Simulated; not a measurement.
# Formation energy and levels of the substitutional impurity Na_B in BP (F-43m)

Charge states of Na_B in BP (F-43m), set against the band edges. Model: a cell of 54 host atoms with 1 B taken out and 1 Na put in.

Program: an electronic-structure code. Level of theory: place-levels on r2SCAN runs: charge-transition levels and formation energies with image-charge correction and potential alignment at the atomic sites; PAW set soft_1. Results are calculated unless marked as measured.

### 1. Set-up

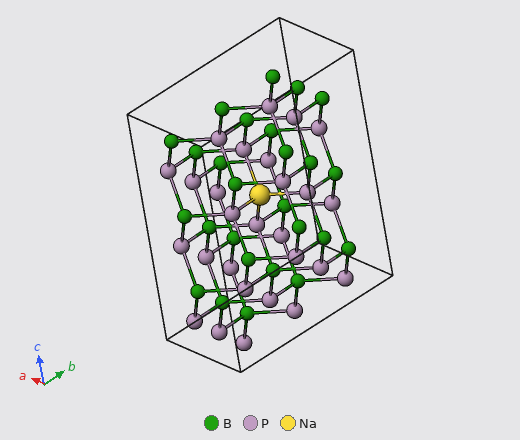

The starting structure, seen slightly off an axis (boron green, phosphorus pink, sodium yellow).

The cell holds 54 atoms: 26 B, 27 P and 1 Na. Its edges and angles: a = 9.623 Å, b = 9.623 Å, c = 9.623 Å, α = 60.0°, β = 60.0°, γ = 60.0°. It derives from BP (space group F-43m). Nearest the centre at fractional (0.667, 0.333, 0.667): Na47 at 0.00 Å, P22 at 1.96 Å, P40 at 1.96 Å, P24 at 1.96 Å, P28 at 1.96 Å, B41 at 3.21 Å, B35 at 3.21 Å, B29 at 3.21 Å.

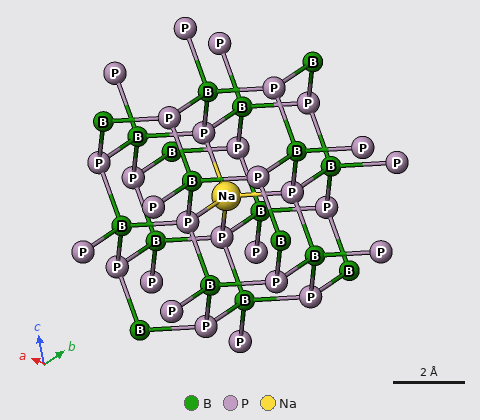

The atoms within 5 Å of the centre.

As a file:

```xyz
54
Lattice="0.0000 6.8046 6.8046 6.8046 0.0000 6.8046 6.8046 6.8046 0.0000" Properties=species:S:1:pos:R:3 pbc="T T T"
B     0.0000    0.0000    0.0000
P     3.4023    3.4023    3.4023
B     2.2682    2.2682    0.0000
P     5.6705    5.6705    3.4023
B     4.5364    4.5364    0.0000
P     7.9386    7.9386    3.4023
B     2.2682    0.0000    2.2682
P     5.6705    3.4023    5.6705
B     4.5364    2.2682    2.2682
P     7.9386    5.6705    5.6705
B     6.8046    4.5364    2.2682
P    10.2068    7.9386    5.6705
B     4.5364    0.0000    4.5364
P     7.9386    3.4023    7.9386
B     6.8046    2.2682    4.5364
P    10.2068    5.6705    7.9386
B     9.0727    4.5364    4.5364
P    12.4750    7.9386    7.9386
B     0.0000    2.2682    2.2682
P     3.4023    5.6705    5.6705
B     2.2682    4.5364    2.2682
P     5.6705    7.9386    5.6705
B     4.5364    6.8046    2.2682
P     7.9386   10.2068    5.6705
B     2.2682    2.2682    4.5364
P     5.6705    5.6705    7.9386
B     4.5364    4.5364    4.5364
P     7.9386    7.9386    7.9386
B     6.8046    6.8046    4.5364
P    10.2068   10.2068    7.9386
B     4.5364    2.2682    6.8046
P     7.9386    5.6705   10.2068
B     6.8046    4.5364    6.8046
P    10.2068    7.9386   10.2068
B     9.0727    6.8046    6.8046
P    12.4750   10.2068   10.2068
B     0.0000    4.5364    4.5364
P     3.4023    7.9386    7.9386
B     2.2682    6.8046    4.5364
P     5.6705   10.2068    7.9386
B     4.5364    9.0727    4.5364
P     7.9386   12.4750    7.9386
B     2.2682    4.5364    6.8046
P     5.6705    7.9386   10.2068
B     4.5364    6.8046    6.8046
P     7.9386   10.2068   10.2068
Na    6.8046    9.0727    6.8046
P    10.2068   12.4750   10.2068
B     4.5364    4.5364    9.0727
P     7.9386    7.9386   12.4750
B     6.8046    6.8046    9.0727
P    10.2068   10.2068   12.4750
B     9.0727    9.0727    9.0727
P    12.4750   12.4750   12.4750
```

Known beforehand: the electronic dielectric constant, 9.31, and the static one, 9.42, computed on the host (DFPT, PBEsol, on the r2SCAN cell), and a cell off the functional's own equilibrium shifts the ionic part.

The cell's shortest repeat is 9.6 Å.

### 2. The runs of each charge state

Levels follow from differences of total energies between charge states, each relaxed by itself.

Each atom starts 0.05 Å or so off its site in a random direction: a symmetric start keeps its symmetry, and would miss off-centre moves and Jahn–Teller distortions. Forces are taken on a 2×2×2 shifted mesh. The cell holds 2 electrons more than the neutral one, with a uniform background that keeps it neutral on the whole.

The sampling was tested on the host first: at the k-points planned (1x1x1 shifted 0.25 0.25 0.25) its energy lies 0.152 eV an atom from the dense-mesh value, so the final energies take a denser sampling.

One of the inputs; charge, spin and start change from state to state.

Input file qm2.relax/input.yaml:

```yaml
crystal:
  lattice:
    - [0.0, 2.26818541, 2.26818541]
    - [2.26818541, 0.0, 2.26818541]
    - [2.26818541, 2.26818541, 0.0]
  atoms:
    - { symbol: B, position: [0.0, 0.0, 0.0] }
    - { symbol: P, position: [0.75, 0.75, 0.75] }
  supercell: [3, 3, 3]
  defects: [{ substitution: { at: 46, symbol: Na } }]
total_charge: -2
basis:
  ecutwfc: 500
  xc_grid: 2
hamiltonian:
  xc: r2scan
  pseudopotentials: { kind: paw, paw: { folder: soft_1 } }
kpoints:
  mp_grid: { grid: [2, 2, 2], shift: [0.5, 0.5, 0.5] }
scf:
  occupations: { method: fixed }
  max_iter: 60
output:
  forces: true
  charged_corrections: { epsilon: 9.31, static_epsilon: 9.42 }
relax:
  f_tol: 0.02
  max_steps: 80
  random_displacement: { amplitude: 0.05, seed: 8035 }
checkpoint:
  write: "../qm2.relax.run"
  compress: false
  write_wavefunctions: true
  write_every: 100000
```

Started as:

```
$ dft run input.yaml --threads 4 --pin off --max-ram 7536MiB --backend cpu --events-out ev --progress --plain --runs-dir out
```

The run of this state that the levels use, under r2SCAN:

Input file qm2.point/input.yaml:

```yaml
crystal:
  checkpoint: "../qm2.relax.run"
  host: checkpoint
total_charge: -2
basis:
  ecutwfc: 500
  xc_grid: 2
hamiltonian:
  xc: r2scan
  pseudopotentials: { kind: paw, paw: { folder: soft_1 } }
kpoints:
  mp_grid: { grid: [2, 2, 2], shift: [0.5, 0.5, 0.5] }
scf:
  occupations: { method: fixed }
  max_iter: 60
output:
  forces: true
  eigenvalues: true
  charged_corrections:
    epsilon: 9.31
    static_epsilon: 9.42
    defect_position: [0.666667, 0.333333, 0.666667]
  eigenstates: { localisation: true }
  populations: true
checkpoint:
  read: "../qm2.relax.run"
  write: "../qm2.point.run"
  compress: false
  write_wavefunctions: false
  write_every: 100000
```

Relaxations under r2SCAN at a 2×2×2 shifted mesh; times on 4 threads of Intel Xeon 6975P-C (Granite Rapids), shared host:

```csv
charge,moment (μB),occupations,outcome,steps,largest displacement against the far atoms (Å),time
−2,0,fixed,converged,12,0.94,1.8 min
−1,1,fixed,converged,14,0.89,6.5 min
0,0,fixed,converged,15,0.70,3.7 min
0,2,fixed,converged,11,0.83,5.1 min
+1,1,fixed,converged,12,0.77,5.8 min
+1,3,fixed,converged,14,0.66,5.8 min
−2,2,fixed,converged,11,0.89,4.9 min
```

Single points under r2SCAN at a 2×2×2 shifted mesh; times on 4 threads of Intel Xeon 6975P-C (Granite Rapids), shared host:

```csv
charge,moment (μB),occupations,outcome,time
−2,0,fixed,converged,9.2 s
−1,1,fixed,converged,22 s
0,0,fixed,converged,10 s
0,2,fixed,converged,25 s
+1,1,fixed,converged,24 s
+1,3,fixed,converged,22 s
−2,2,fixed,converged,22 s
```

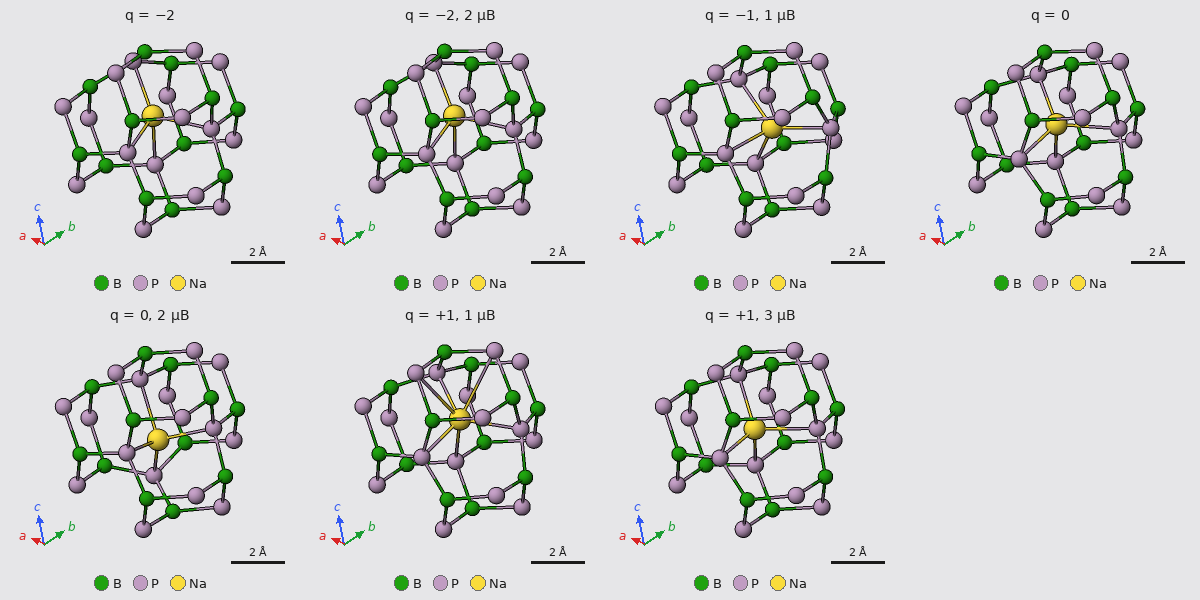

The structures near the centre after relaxation with r2SCAN, by charge.

Distances (Å) from Na47 to the nearest atoms after relaxation with r2SCAN:

```csv
charge,moment (μB),1.,2.,3.,4.,5.,6.
−2,0,P 2.26,P 2.39,P 2.39,P 2.39,B 2.76,B 2.76
−2,2,P 2.28,P 2.39,P 2.39,P 2.45,B 2.70,B 2.87
−1,1,P 2.28,P 2.39,P 2.39,P 2.45,B 2.69,B 2.88
0,0,P 2.33,P 2.37,P 2.37,P 2.58,B 2.63,B 2.80
0,2,P 2.27,P 2.41,P 2.41,P 2.42,B 2.85,B 2.86
+1,1,P 2.34,P 2.34,P 2.34,B 2.66,B 2.66,B 2.67
+1,3,P 2.31,P 2.37,P 2.39,P 2.50,B 2.84,B 3.00
```

### 3. Placing the levels, r2SCAN

A charged cell interacts with its images and the background, and its potential has another zero than the host's. place-levels removes the first by a point-charge model, screened by the static dielectric constant since the ions have relaxed around the charge, and the second by comparing potentials at atoms far from the defect.

The host is a run of the defect-free crystal in the same cutoffs, grids and k-points, so that basis and sampling errors cancel in part in the differences. The host is run in a cell of 2 atoms on a matching mesh. Its band edges are searched through the zone by a band path, so the gap is smaller than, or equal to, that on the mesh. Chemical potentials are energies per atom of B (alpha-rhombohedral (B12)) and Na (bcc), run with the same functional and cutoff.

Input file levels.point.yaml:

```yaml
host:
  run: host.point.run
states: [qm2.point.run, qm1_M1.point.run, q0.point.run, q0_M2.point.run, qp1_M1.point.run, qp1_M3.point.run, qm2_M2.point.run]
geometry_from:
  qm2.point.run: qm2.relax.run
  qm1_M1.point.run: qm1_M1.relax.run
  q0.point.run: q0.relax.run
  q0_M2.point.run: q0_M2.relax.run
  qp1_M1.point.run: qp1_M1.relax.run
  qp1_M3.point.run: qp1_M3.relax.run
  qm2_M2.point.run: qm2_M2.relax.run
  host.point.run: host.relax.run
chemical_potentials:
  B:
    energy: -156.554104
    dataset: <sha256 of the dataset>
  Na:
    energy: -1488.616329
    dataset: <sha256 of the dataset>
epsilon: 9.31
static_epsilon: 9.42
vertical:
  - { from: qm2.point.run, to: qm2.point_neutral.run }
  - { from: qm1_M1.point.run, to: qm1_M1.point_neutral.run }
  - { from: qp1_M1.point.run, to: qp1_M1.point_neutral.run }
  - { from: qp1_M3.point.run, to: qp1_M3.point_neutral.run }
  - { from: qm2_M2.point.run, to: qm2_M2.point_neutral.run }
```

Started as:

```
$ dft place-levels levels.point.yaml -- --threads 4 --pin off --max-ram 7536MiB
```

Numbers of over 12 decimals in the logs are rounded to 6 here.

Log:

```text
[... repeated set-up lines and file paths are left out, and long positions are rounded to six places ...]
(+1/0) 0.369 eV above the valence edge, 1.038 eV under the conduction edge
(0/-1) 0.991 eV above the valence edge, 0.416 eV under the conduction edge
(-1/-2) 1.456 eV above the valence edge (+1.461 eV without the band-filling correction), in the conduction band
formation energy of charge +1: +6.301 eV with the Fermi level at the valence edge
formation energy of charge 0: +6.670 eV with the Fermi level at the valence edge
formation energy of charge -1: +7.661 eV with the Fermi level at the valence edge
formation energy of charge -2: +9.117 eV with the Fermi level at the valence edge
vertical -2 to 0: no energy, since no alignment is typed
  the change from vertical[0].from (qm2.point.run) to vertical[0].to (qm2.point_neutral.run): by its potential at epsilon 9.31 it stands at 0.620 0.287 0.587, with an rms radius of about 2.7 Å (1.6 1.6 1.4 Å across the planes of the cell's vectors); [...]
vertical -1 to 0: no energy, since no alignment is typed
  the change from vertical[1].from (qm1_M1.point.run) to vertical[1].to (qm1_M1.point_neutral.run): by its potential at epsilon 9.31 it stands at 0.619 0.244 0.619, with an rms radius of about 3.1 Å (1.9 1.6 1.9 Å across the planes of the cell's vectors); [...]
vertical +1 to 0: no energy, since no alignment is typed
  the change from vertical[2].from (qp1_M1.point.run) to vertical[2].to (qp1_M1.point_neutral.run): by its potential at epsilon 9.31 it stands at 0.594 0.261 0.593, with an rms radius of about 2.6 Å (1.6 1.4 1.5 Å across the planes of the cell's vectors); [...]
vertical +1 to 0: no energy, since no alignment is typed
[...]
of states[0] (qm2.point.run): it parts from the run at its places by a charge that spreads by about 1.6 Å along one vector (1.4 Å or more is wide), by its potential at epsilon 9.31, taken for that of held ions (one typed too small widens it), where the cell [...]
  of states[5] (qp1_M3.point.run): it parts from the run at its places by a charge that spreads by about 1.4 Å along one vector (1.4 Å or more is wide), by its potential at epsilon 9.31, taken for that of held ions (one typed too small widens it), where the [...]
  of states[2] (q0.point.run): the far atoms show a dipole or second moment of the defect's charge, for which the correction takes or leaves out 0.257 eV: further moments aren't read, and the relaxed atoms' own pattern can pass for one, so compare a larger [...]
  of states[6] (qm2_M2.point.run): it parts from the run at its places by a charge that spreads by about 2.5 Å along one vector (1.4 Å or more is wide), by its potential at epsilon 9.31, taken for that of held ions (one typed too small widens it), where the [...]
  of vertical[0].from (qm2.point.run): it parts from the run at its places by a charge that spreads by about 1.6 Å along one vector (1.4 Å or more is wide), by its potential at epsilon 9.31, taken for that of held ions (one typed too small widens it), where [...]
  of vertical[0].to (qm2.point_neutral.run): band_overlap_at_count
  of vertical[1].from (qm1_M1.point.run): stability_check_not_made; [...]
  of vertical[2].from (qp1_M1.point.run): stability_check_not_made; [...]
  of vertical[3].from (qp1_M3.point.run): its moments are held at its close (magnetization.spin_locking), by a field of 0.097 eV a Bohr magneton, and its energy and levels are of the state that this holds: a run that lets them go can end lower; [...]
  of vertical[4].from (qm2_M2.point.run): its moments are held at its close (magnetization.spin_locking), by a field of 0.512 eV a Bohr magneton, and its energy and levels are of the state that this holds: a run that lets them go can end lower; [...]
```

Run time: 0.47 s. Hardware: 4 threads of Intel Xeon 6975P-C (Granite Rapids), shared host.

Levels between the charges placed, in eV above the valence top:

```csv
,gap (eV),(+1/0),(0/−1),(−1/−2)
r2SCAN,1.41,0.37,0.99,1.46
```

Corrections by state:

```csv
charge,moment (μB),image terms and alignment (eV),band filling (eV),ε used,"over the lowest of its charge, as the program ranks them, band filling apart (eV)"
+1,1.0,0.177,-,9.42,0.000
0,2.0,0.000,-,-,0.000
−1,1.0,0.199,-,9.42,0.000
−2,0.0,0.799,-0.004,9.42,0.000
+1,3.0,0.201,-,9.42,0.428
0,0.0,0.000,-,-,0.083
−2,2.0,0.725,-,9.42,0.945
```

The charged structures listed were also run neutral, and place-levels reads from each pair, by the potential or the spins, how wide the charge is by which they differ; that can be the carrier of either run.

```csv
charge,rms radius (Å),spread where it is widest against the cell (Å),wide from (Å),reading
+1,2.6,1.62,1.36,wide
−1,3.1,1.86,1.36,wide
−2,2.7,1.62,1.36,wide
```

The neutral runs of these pairs need not share the spin of the lowest neutral state, and very wide values only mean spread over the cell.

From the program's caveats on the states, each cut to its opening words:

- charge +1 (1 μB), −2: it parts from the run at its places by a charge that spreads by about 1.6 Å along one vector (1.4 Å or more is wide), by its potential at epsilon 9.31, taken [...]
- charge +1 (1 μB): its alignment with the host at atomic sites is doubtful: the mean over the far sites moves by -0.1407 eV from their farther parts to their nearer, more than [...]
- charge +1 (1 μB), 0 (2 μB), −1 (1 μB), +1 (3 μB), −2 (2 μB): flagged: stability check not made
- charge 0 (2 μB): the far atoms show a dipole or second moment of the defect's charge, for which the correction takes or leaves out 0.055 eV: further moments aren't read, and [...]
- charge −1 (1 μB): it parts from the run at its places by a charge that spreads by about 1.9 Å along one vector (1.4 Å or more is wide), by its potential at epsilon 9.31, taken [...]
- charge −1 (1 μB): its alignment with the host at atomic sites is doubtful: the mean over the far sites moves by +0.1162 eV from their farther parts to their nearer, more than [...]
- charge −2: a band-filling correction moves a carrier to the host's band edge, which changes its energy by -0.004 eV
- charge −2: its alignment with the host at atomic sites is doubtful: the mean over the far sites moves by +0.2378 eV from their farther parts to their nearer, more than [...]
- charge +1 (3 μB): it parts from the run at its places by a charge that spreads by about 1.4 Å along one vector (1.4 Å or more is wide), by its potential at epsilon 9.31, taken [...]
- charge +1 (3 μB): its alignment with the host at atomic sites is doubtful: the mean over the far sites moves by -0.1215 eV from their farther parts to their nearer, more than [...]
- charge +1 (3 μB): its moments are held at its close (magnetization.spin_locking), by a field of 0.097 eV a Bohr magneton, and its energy and levels are of the state that this [...]
- charge 0: the far atoms show a dipole or second moment of the defect's charge, for which the correction takes or leaves out 0.257 eV: further moments aren't read, and [...]
- charge −2 (2 μB): it parts from the run at its places by a charge that spreads by about 2.5 Å along one vector (1.4 Å or more is wide), by its potential at epsilon 9.31, taken [...]
- charge −2 (2 μB): its alignment with the host at atomic sites is doubtful: the mean over the far sites moves by +0.0760 eV from their farther parts to their nearer, more than [...]

Chemical potentials of the elements' reference phases, run alike. Formation energies (elemental references), with the Fermi level at the valence top and at the conduction bottom (gap 1.41 eV):

```csv
charge,at valence top (eV),at conduction bottom (eV),correction included (eV)
+1,6.30,7.71,0.18
0,6.67,6.67,0.00
−1,7.66,6.25,0.20
−2,9.12,6.30,0.79
```

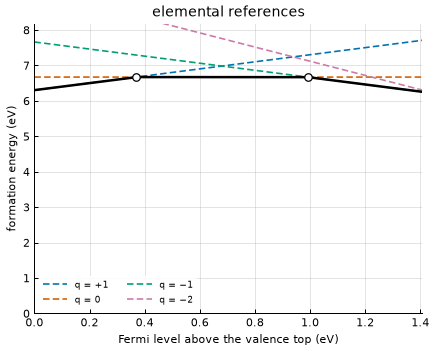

Formation energy against Fermi level; the thick line follows the lowest charge state and circles mark the transition levels.

### 4. Summary of results

* gap of the host: 1.41 eV (r2SCAN)
* level (plus 1/0): 0.37 eV above the valence top
* level (0/minus 1): 0.99 eV above the valence top
* level (minus 1/minus 2): 1.46 eV above the valence top, past the conduction bottom (1.46 eV above the valence top without the band-filling term)
* lowest of the charges placed, just above the valence top (0.02 eV): +1
* lowest of the charges placed, just below the conduction bottom (0.02 eV): −1
* lowest formation energy at mid-gap of the charges run, elemental references: 6.67 eV

Of the charges placed (−2, −1, 0 and +1), the lowest changes at 0.37 eV (+1/0) and 0.99 eV (0/−1) above the valence top, in a gap of 1.41 eV. Charges above +1 were not placed, so these runs say nothing of levels that involve them. States placed: +1 at 1 μB and 3 μB; 0 at 2 μB and 0 μB; −1 at 1 μB; −2 at 0 μB and 2 μB. Other spin states or structures, where not listed, weren't placed. Na is taken at its element; compounds, which aren't counted here, bound the chemical potentials and would shift these formation energies. The program doubts the alignment of potentials for at least one state, a sign that the cell is small. Limits: r2SCAN makes the gap too small and tends to spread out bound carriers.

[Logs are printed without paths, hosts, clocks, repeated set-up lines and the standing remarks that a program may print on its own settings, such as how far it seeks lower states.]

[Hosts, paths, dates, database ids (printed as entryN), source tags and the programs' standing remarks are cut or masked in the printed files.]

[Where a table of states has a column of steps, it counts the stored structures, which are thinned; the runs took as many ionic steps or more.]

[A defect's name tells the site on which it was built; relaxed atoms can leave that site.]

[For some hosts the program warned that the k-mesh of the response run may be too coarse for force constants and the static dielectric constant; such warnings are not shown here.]
